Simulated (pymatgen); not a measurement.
# CaSeO₃ in two crystal structures

CaSeO₃ is shown here in two structures: monoclinic P2₁/c with a = 6.393 Å, b = 6.806 Å, c = 8.181 Å and β = 127.0°, and orthorhombic Pnma with a = 6.429 Å, b = 8.342 Å and c = 5.388 Å; both cells were computed by DFT. Both are simulations from the crystal structure: X-rays of 1.39222 Å, from 2° to 40°, kinematic theory, B factors of 0.8 to 1.5 Å². Lines under 1 % of the strongest are left out.

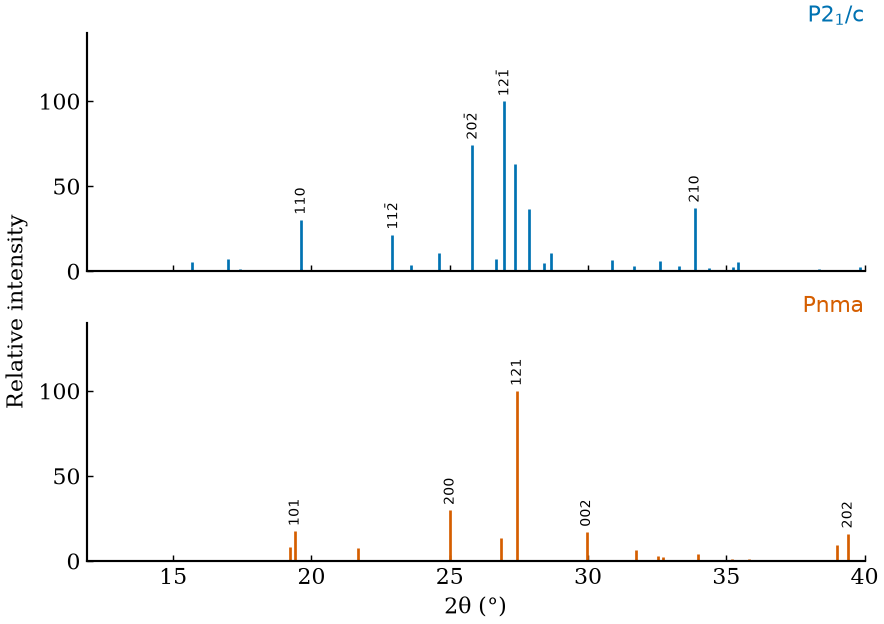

A line at 25.79° (74 %) points to P2₁/c: Pnma has none within 0.6° of it. The P2₁/c form takes 14.2 Å³ an atom, the Pnma form 14.4 Å³. The simulation doesn't tell which of the two is stable.

Wall times of the underlying runs (pymatgen, X-ray powder pattern, CaSeO3): 2 runs, 1.2 s each, on 1 thread of Arm Neoverse V2, shared host.
